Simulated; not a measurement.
# Cost against accuracy in the optics of GaO (model structure)

How far do the settings move the optical read-outs of GaO (model structure)? The structure is a model built here, which may or may not match a known phase. The cell given below was relaxed beforehand with the program.

Program: an electronic-structure code. Level of theory: DFT, PBE, plane-wave PAW, default files, scalar-relativistic, independent-particle optical response without local fields. Results are calculated unless marked as measured.

## (1) Set-up

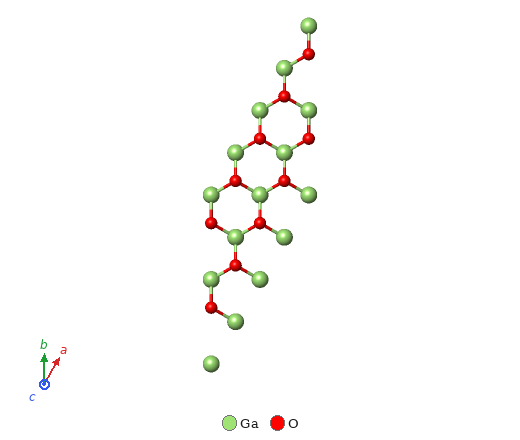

Start, viewed from above; gallium green, oxygen red. 4×2×1 cells are drawn. Some periodic images of atoms are drawn too.

The cell holds 4 atoms: 2 Ga and 2 O. Its edges and angles: a = 3.099 Å, b = 5.368 Å, c = 31.662 Å, α = 90.0°, β = 90.0°, γ = 30.0°. All S replaced by O in a single layer of GaS. Vacuum lies along c.

As a file:

```cif
data_structure
_symmetry_space_group_name_H-M 'P 1'
_symmetry_Int_Tables_number 1
_cell_length_a 3.0993
_cell_length_b 5.3681
_cell_length_c 31.6620
_cell_angle_alpha 90.000
_cell_angle_beta 90.000
_cell_angle_gamma 30.000
_cell_volume 263.38
loop_
_atom_site_label
_atom_site_type_symbol
_atom_site_fract_x
_atom_site_fract_y
_atom_site_fract_z
_atom_site_occupancy
Ga1 Ga 0.00000 0.00000 0.36565 1
Ga2 Ga 0.00000 0.00000 0.28655 1
O3 O 0.00000 0.66667 0.38878 1
O4 O 0.00000 0.66667 0.26342 1
```

## (2) Spectrum

With the density converged, the vertical transitions are summed over the zone.

input.yaml reads:

```yaml
crystal:
  lattice:
    - [3.0992659771, 0.0, 0.0]
    - [4.6488989657, 2.6840430693, 0.0]
    - [0.0, 0.0, 31.661982814]
  atoms:
    - { symbol: Ga, position: [0.0, 0.0, 0.3656518368] }
    - { symbol: Ga, position: [0.0, 0.0, 0.2865498943] }
    - { symbol: O, position: [0.0, 0.6666666667, 0.3887816234] }
    - { symbol: O, position: [0.0, 0.6666666667, 0.2634201076] }
  periodic: [true, true, false]
kpoints:
  mp_grid: { grid: [17, 17, 1] }
scf:
  occupations: { method: fixed }
hamiltonian:
  xc: pbe
  pseudopotentials: { kind: paw }
output:
  optics:
    e_range: [0, 12]
    de: 0.05
    sigma: 0.05
    nscf_kmesh: { grid: [29, 29, 1] }
    bands: { spectra_wanted_up_to: 12 }
```

Run with:

```
$ dft run input.yaml --threads 4 --pin off --max-ram 8192MiB --backend cpu --events-out ev --progress --plain --runs-dir out
```

Numbers of over 12 decimals in the logs are rounded to 6 here.

The log of the run:

```text
[...]
Crystal: 4 atoms, lattice volume = 263.382 Å³
Basis set: ecut = 420 eV, 5109 PW (Γ)
Bands: 23, of which v1, the nominal top of the filled ones, is band 19 counted from 1 (18 counted from 0)
[...]
Space group: P-6m2 (ITA 187), of the structure as read, at distance tolerance 6.4e-5 Å
k-points: 33 of 289 (time reversal used)
[...]
preconditioner: auto → Resta (q_TF=auto, 1.976 Å⁻¹)  ε∞=1.8  [insulator: Δε(μ)=1.611 eV  Ē_g=16.164 eV  n_scr=18 (ndim 8)  ℏωp=14.1 eV  f_vac=0.778  ε∞_Penn≈1.8  vacuum switching on, ρ_ref=1.9e-2 e/Å³]
[...]
SCF 1 converged in 10 iterations: F = -8701.692884 eV  dr2 = 4.48e-13
[...]
SCF converged after 10 iterations
Free energy (F): -8701.692884 eV
[...]
Fermi energy:    -6.947157 eV
[...]
(head of the table of spectra)
# eps_inf(xx yy zz) = 1.992700 1.992700 1.961780
# eps_inf_bands = all
# eps_inf_summed_bands(xx yy zz) = 1.951266 1.951266 1.913538
# eps_inf_completed(xx yy zz) = 1.992700 1.992700 1.961780
# k_sum = mesh_cells
# eps2_relative_error = 0.0101
# eps_inf_relative_error = 0.0040
# f_sum_n_eff(xx yy zz) = 11.601633 11.601633 10.426641 of n_electrons = 38.000000
# f_sum_n_eff_momentum_only(xx yy zz) = 11.543649 11.543649 10.330115
# n_bands = 46
# n_bands_set_by = photon_energy
# valid_up_to_ev = 16.280389
# evaluated_top_ev = 38.800000
# all_electron_strengths = true
# band_completion = completed
# lanczos_steps = 9
# wanted_up_to_ev = 12.000000
# change_inside_cells = 0.0004 (estimated)
```

Wall time 63 s (4 threads of Intel Xeon 6975P-C (Granite Rapids), shared host); peak memory 1.9 GiB; 3.2 min of CPU time.

Numbers from this step:

```
static polarisability along x                         : 2.501 Å
onset (0.5 % absorbance, or the direct gap if higher) : 3.107 eV
strongest absorbance peak                             : 3.762 eV
peak absorbance                                       : 18.82 %
least direct gap on the mesh                          : 2.181 eV
bands summed                                          : 46
spectra valid up to                                   : 16.28 eV
program's estimate of the k-sum error in Im epsilon   : 1 %
electrons in the f-sum                                : 11.60
```

The absorbance of the free sheet, E ∥ x or y has structure finer than the step of the table below, so its rows give means over 0.5 eV, whole bins alone (the curve runs from 0 to 12 eV). Peaks (eV: height): 3.75: 18.7, 6.30: 12.8, 8.40: 14.2, 10.30: 12.1, 11.30: 13.8, 11.55: 15.6.

The absorbance of the free sheet, E ∥ x or y by photon energy; means over each step:

```csv
photon energy (eV),"absorbance of the free sheet, E ∥ x or y (%)"
2.5,0
3.0,1.19
3.5,9.79
4.0,9.62
4.5,4.56
5.0,3.51
5.5,4.03
6.0,9.05
6.5,10.9
7.0,10.5
7.5,10.2
8.0,11.8
8.5,11.2
9.0,6.78
9.5,7.92
10.0,11.2
10.5,10.4
11.0,9.13
11.5,12.7
```

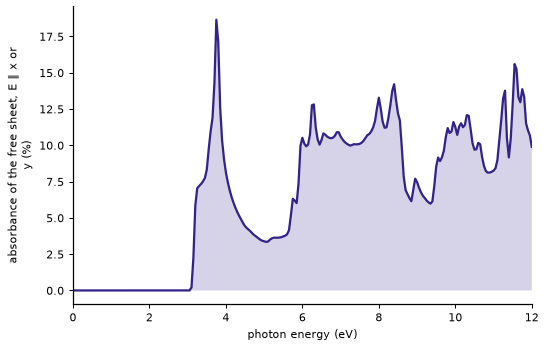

Absorbance of the free sheet, E ∥ x or y against photon energy.

## (3) Line width, 0.3 eV

Only the lines' width or shape changes, not the transitions.

Edit input.yaml of step 2 so:

```diff
@@ -22,3 +22,3 @@
     de: 0.05
-    sigma: 0.05
+    sigma: 0.3
     nscf_kmesh: { grid: [29, 29, 1] }
```

The log of the run:

```text
[...]
Crystal: 4 atoms, lattice volume = 263.382 Å³
Basis set: ecut = 420 eV, 5109 PW (Γ)
Bands: 23, of which v1, the nominal top of the filled ones, is band 19 counted from 1 (18 counted from 0)
[...]
k-points: 33 of 289 (time reversal used)
[...]
SCF 1 converged in 10 iterations: F = -8701.692884 eV  dr2 = 4.48e-13
[...]
SCF converged after 10 iterations
Free energy (F): -8701.692884 eV
[...]
Fermi energy:    -6.947157 eV
[...]
(head of the table of spectra)
# eps_inf(xx yy zz) = 1.994346 1.994346 1.964009
# eps_inf_bands = all
# eps_inf_summed_bands(xx yy zz) = 1.955831 1.955831 1.919898
# eps_inf_completed(xx yy zz) = 1.994346 1.994346 1.964009
# k_sum = mesh_cells
# eps2_relative_error = 0.0025
# eps_inf_relative_error = 0.0043
# f_sum_n_eff(xx yy zz) = 11.905859 11.905859 10.850261 of n_electrons = 38.000000
# f_sum_n_eff_momentum_only(xx yy zz) = 11.761264 11.761264 10.692798
# n_bands = 49
# n_bands_set_by = photon_energy
# valid_up_to_ev = 16.322300
# evaluated_top_ev = 41.750000
# all_electron_strengths = true
# band_completion = completed
# lanczos_steps = 8
# wanted_up_to_ev = 12.000000
# change_inside_cells = 0.0002 (estimated)
```

Elapsed: 48 s, on 4 threads; peak memory 1.9 GiB.

Numbers from this step:

```
static polarisability along x                         : 2.505 Å
onset (0.5 % absorbance, or the direct gap if higher) : 2.859 eV
strongest absorbance peak                             : 11.63 eV
peak absorbance                                       : 12.72 %
bands summed                                          : 49
spectra valid up to                                   : 16.32 eV
program's estimate of the k-sum error in Im epsilon   : 0.25 %
electrons in the f-sum                                : 11.91
```

The absorbance of the free sheet has structure finer than the step of the table below, so its rows give means over 0.5 eV, whole bins alone (the curve runs from 0 to 12 eV). Peaks (eV: height): base run 3.75: 18.7, 6.30: 12.8, 8.40: 14.2, 10.30: 12.1, 11.30: 13.8, 11.55: 15.6; line width, 0.3 eV 3.75: 11.8, 8.20: 12.2, 10.15: 11.2, 11.65: 12.7.

The runs together. The absorbance of the free sheet by photon energy; means over each step:

```csv
photon energy (eV),base run (%),"line width, 0.3 eV (%)"
2.0,0,0
2.5,0,0.0257
3.0,1.19,1.94
3.5,9.79,9.10
4.0,9.62,9.49
4.5,4.56,4.88
5.0,3.51,3.65
5.5,4.03,4.48
6.0,9.05,8.74
6.5,10.9,10.8
7.0,10.5,10.5
7.5,10.2,10.5
8.0,11.8,11.8
8.5,11.2,10.7
9.0,6.78,7.22
9.5,7.92,8.24
10.0,11.2,10.8
10.5,10.4,10.2
11.0,9.13,9.68
11.5,12.7,12.2
```

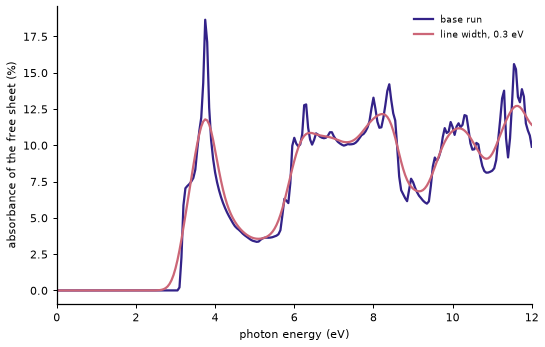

Absorbance of the free sheet, plotted against photon energy.

The static polarisability hardly moves (2.501 to 2.505 Å), the least direct gap stays at 2.18 eV and the onset goes from 3.11 to 2.86 eV, in 75 % of the base run's time.

## (4) What came out

```json
{"static polarisability along x": "2.50 Å", "onset (0.5 % absorbance, or the direct gap if higher)": "3.11 eV", "strongest absorbance peak": "3.76 eV", "peak absorbance": "18.8 %"}
```

What this shows: The static polarisability changes by under 1 % in “line width, 0.3 eV”. The absorbance passes 0.5 % only at 3.11 eV, 0.93 eV above the least direct gap: the lowest transitions are weak or forbidden for this polarisation, or few states take part. Excitons and phonon-assisted transitions are missing, and so are local fields; PBE gaps are as a rule too small, which pulls the onset down and the polarisability up. In the base run ε includes the program's bounded estimate of what the bands above those summed add. In the base run the cell is 31.7 Å high, and the in-plane polarisability is (ε − 1) times that height over 4π; a run in another cell uses its own height. Besides steps told in other documents, this task had 1 step that the program refused or didn't finish; those not told in a step above aren't shown.

[Logs are printed without paths, hosts, clocks, repeated set-up lines and the standing remarks that a program may print on its own settings, such as how far it seeks lower states.]

[Hosts, paths, dates, database ids (printed as entryN), source tags and the programs' standing remarks are cut or masked in the printed files.]
